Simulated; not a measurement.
**Run report: GaP, single-point calculation**

GaP (F-43m, 2 atoms in the cell), computed with DFT, r2SCAN, plane waves, PAW, no spin polarisation.

The structure derives from a Materials Project entry. Figures and captions count atoms from 1; the log counts them from 0 in places.

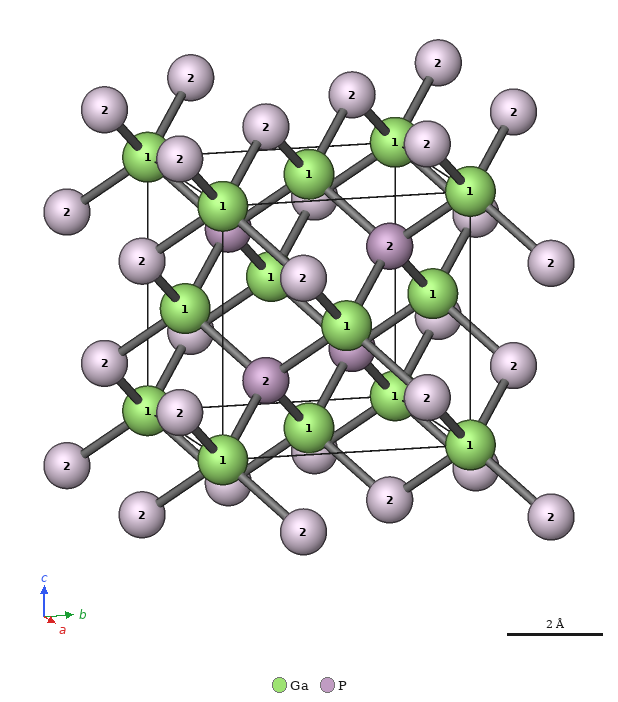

*The input geometry (ball-and-stick view of the cell 4 times as large as that of the calculation, set on its symmetry axes, seen slightly off an axis; neighbours outside the cell are drawn fainter; atoms are numbered from 1 in the order of the input).*

Near neighbours in the crystal (not all of them lie inside the picture): Ga has 4 P at 2.36 Å; P has 4 Ga at 2.36 Å.

Summary:

- outcome: converged
- space group (tolerance 0.01 Å): F-43m (216)
- electrons treated: 18
- free energy: −4550.4829 eV
- Fermi energy: 7.840 eV
- gap on the k-point mesh: 1.90 eV
- pressure: −0.01 GPa
- largest force (length of the vector): under 0.001 eV/Å
- hardware: 1 thread of Arm Neoverse V2, 24 GiB of memory available, shared host
- wall time: 3.8 s
- peak memory: 0.41 GiB

Notes:

Settings chosen away from the usual ones: scf.n_extra_bands set to 4.

Input:
```yaml
crystal:
  lattice:
    - [0.0, 2.7258124945, 2.7258124945]
    - [2.7258124945, 0.0, 2.7258124945]
    - [2.7258124945, 2.7258124945, 0.0]
  atoms:
    - { symbol: Ga, position: [0.0, 0.0, 0.0] }
    - { symbol: P, position: [0.25, 0.25, 0.25] }
basis:
  ecutwfc: 500
kpoints:
  mp_grid: { grid: [8, 8, 8] }
hamiltonian:
  xc: r2scan
scf:
  occupations: { method: gaussian, width: 0.02 }
  n_extra_bands: 4
output:
  forces: true
  eigenvalues: true
  stress: true
```

Launch command:
```bash
dft run input.yaml --threads 1 --pin off --max-ram 3072MiB --backend cpu --events-out ev --progress --plain --runs-dir out
```

Log:
```
scf.n_extra_bands = 4 over 9 filled bands (N_el = 18.0): the run solves 13 bands
Engine: dft, aarch64-unknown-linux-gnu
Pseudopotentials: kind: paw
Pseudopotential: Ga, paw, valence charge 13, recommended cutoff 500 eV (meta_gga), Ga.paw
Pseudopotential: P, paw, valence charge 5, recommended cutoff 500 eV (meta_gga), P.paw
Functional definition: r2SCAN
  parameter k0 = 0.174
  parameter k1 = 0.065
  parameter a1 = 4.9479
  exchange = r2scan_x(k0 = k0, k1 = k1, a1 = a1)
  correlation = r2scan_c
Crystal: 2 atoms, lattice volume = 40.506 Å³
Basis set: ecut = 500 eV, 965 PW (Γ), exchange–correlation on 120×120×120 points (64 copies of the dense FFT grid, shifted against one another)
Bands: 13, of which v1, the nominal top of the filled ones, is band 9 counted from 1 (8 counted from 0)
Symmetry: 24 space group operations
Space group: F-43m (ITA 216), of the structure as read, at distance tolerance 3.4e-5 Å
k-points: 29 of 512 (time reversal used)
Non-local potential: Ga, projectors of the file, l = 0: 2, l = 1: 2, l = 2: 3, l = 3: 1
Non-local potential: P, projectors of the file, l = 0: 2, l = 1: 2, l = 2: 2
PAW form: soft (Blöchl's): semilocal exchange-correlation on the pseudo side does not see the compensation charge
PAW frozen core: Ga, regenerated for the run's functional (the file was generated under x = pbe(κ = 0.804, μ = 0.2195149727645171), c = pbe(β = 0.06672455060314922))
PAW frozen core: P, regenerated for the run's functional (the file was generated under x = pbe(κ = 0.804, μ = 0.2195149727645171), c = pbe(β = 0.06672455060314922))
PAW one-centre angular grid: Ga, 590 points (default); XC on 160 Gauss nodes
PAW one-centre angular grid: P, 302 points (default); XC on 160 Gauss nodes
Initial density: superposition of atomic densities (neutral atoms: chi_scale 0, normalization atom), corrected by the library's trained network
Initial wavefunctions: pseudopotential atomic-orbital guess
Functional: x = r2scan, c = r2scan; τ floored in thin density (d = 2e-4 eV/Å³)
SCF iter   1: F=—  HF=-4550.473720 eV  |F-HF|=—  |Δ(HF+E_count)|=         —  Δρ=8.76e-3  dr2=1.84e-2  dr2_τ=7.34e-3  ethr=1.77e-3  ⟨swp⟩=6.2  Hψ=2550  notcnv=0
preconditioner: auto → none  [insulator: Δε(μ)=1.829 eV  Ē_g=16.399 eV  σ=0.020 eV  W_gap=1.00  n_scr=14 (ndim 8)  ℏωp=24.8 eV  f_vac=0.013  D(μ)=0.00/eV (n_scr^D=0)  ε∞_Penn≈3.3]
SCF iter   2: F=—  HF=-4550.484164 eV  |F-HF|=—  |Δ(HF+E_count)|=   1.04e-2  Δρ=2.32e-3  dr2=3.10e-3  dr2_τ=9.72e-5  ethr=1.02e-4  ⟨swp⟩=3.0  Hψ=1081  notcnv=0
SCF iter   3: F=—  HF=-4550.482629 eV  |F-HF|=—  |Δ(HF+E_count)|=   1.53e-3  Δρ=1.72e-3  dr2=5.14e-4  dr2_τ=7.43e-6  ethr=1.72e-5  ⟨swp⟩=2.1  Hψ=758  notcnv=0
SCF iter   4: F=—  HF=-4550.482861 eV  |F-HF|=—  |Δ(HF+E_count)|=   2.31e-4  Δρ=2.44e-4  dr2=4.19e-5  dr2_τ=5.01e-7  ethr=2.86e-6  ⟨swp⟩=2.9  Hψ=687  notcnv=0
SCF iter   5: F=—  HF=-4550.482851 eV  |F-HF|=—  |Δ(HF+E_count)|=   9.79e-6  Δρ=8.40e-5  dr2=2.49e-6  dr2_τ=2.92e-8  ethr=2.33e-7  ⟨swp⟩=2.0  Hψ=468  notcnv=0
SCF iter   6: F=-4550.482850 eV  HF=-4550.482850 eV  |F-HF|=6.01e-8  |Δ(HF+E_count)|=   6.32e-7  Δρ=9.59e-6  dr2=3.69e-8  dr2_τ=3.42e-9  ethr=5.56e-10  ⟨swp⟩=5.0  Hψ=2263  notcnv=0
SCF 1 converged in 6 iterations: F = -4550.482850 eV  dr2 = 3.69e-8
  greatest PAW one-centre occupation: 0.993 electrons in one spin orbital (limit 2), on the Ga atom at site 0 (counted from 0), in its partial waves of l = 2
SCF converged after 6 iterations
Free energy (F): -4550.482850 eV
Harris-Foulkes:  -4550.482850 eV  (|F-HF|=6.01e-8)
Internal energy: -4550.482850 eV  (E = F + TS)
E sigma→0 (E₀):  -4550.482850 eV
Fermi energy:    7.839576 eV
--- Per-component energies (eV) ---
  E_band       = -67.735654
  E_kinetic    = 185.461932
  E_local      = -2203.105665  (includes V_loc(G=0)·N_el)
  E_nonlocal   = 460.450538
  E_hartree    = 1020.638219
  E_xc         = -120.979855
  E_vxc        = -124.820181  (∫ρ·V_xc dr)
  E_paw        = -2579.829997  (= ΣΔE_a)
  E_vpaw       = -433.019398  (= ΣTr[D̂ρ^β])
  E_aug_tail   = -0.000042  (compensation charges beyond the density's cutoff)
  E_vtau       = 6.015038  (kinetic-family band-sum trace: ∫τ·v_τ [+ j·A + Jᵃ·Aᵃ] dr)
  E_ewald      = -1312.374068
  E_core_change = -0.743912  (= ΣΔE_core)
  E_smearing   = -0.000000  (= −TS)
  E_closure    = 0.000000  (closes the sum)
  Σ components = -4550.482850   (vs F -4550.482850, Δ=0.00e0)
--- Forces (eV/Å), atoms counted from 1 ---
  atom   1  Ga     0.00000000     0.00000000     0.00000000
  atom   2  P     -0.00000000     0.00000000    -0.00000000
  max |Σ_I F_I| component: 5.55e-17 eV/Å
--- Stress (GPa, compression-positive) ---
       -0.011444      -0.000000      -0.000000
        0.000000      -0.011444       0.000000
       -0.000000       0.000000      -0.011444
  P = ⅓ Tr σ = -0.0114 GPa (-0.114 kbar)
--- Band table (eV; the first three rows and the last of 29) ---
  k-point 0: bands = ["-8.0954", "-8.0954", "-8.0954", "-7.9831", "-7.9831", "-6.1290", "6.8920", "6.8920", "6.8920", "9.2518", "11.0651", "11.0651", "11.0651"]
  k-point 1: bands = ["-8.1118", "-8.0903", "-8.0903", "-7.9831", "-7.9831", "-5.9156", "5.2680", "6.6532", "6.6532", "9.7818", "11.4311", "11.4311", "11.7492"]
  k-point 2: bands = ["-8.1467", "-8.0795", "-8.0795", "-7.9818", "-7.9818", "-5.3136", "2.9263", "6.2006", "6.2006", "9.4347", "11.9607", "11.9607", "13.7782"]
  k-point 28: bands = ["-8.2079", "-8.0524", "-8.0305", "-7.9995", "-7.9737", "-2.9405", "0.1558", "3.1825", "3.3523", "11.9247", "12.1844", "13.4334", "13.4739"]
```

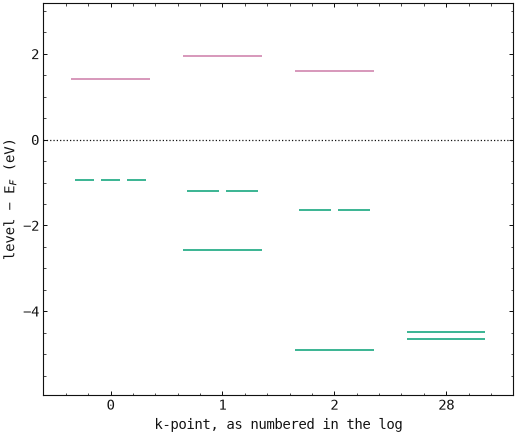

*Kohn–Sham levels near the Fermi level (dotted) at the few k-points that the log prints; levels within 0.02 eV of each other stand side by side.*

Among these points the highest filled and lowest empty levels are 2.36 eV apart; the gap on the full mesh, 1.90 eV, has an edge at a point that isn't printed.
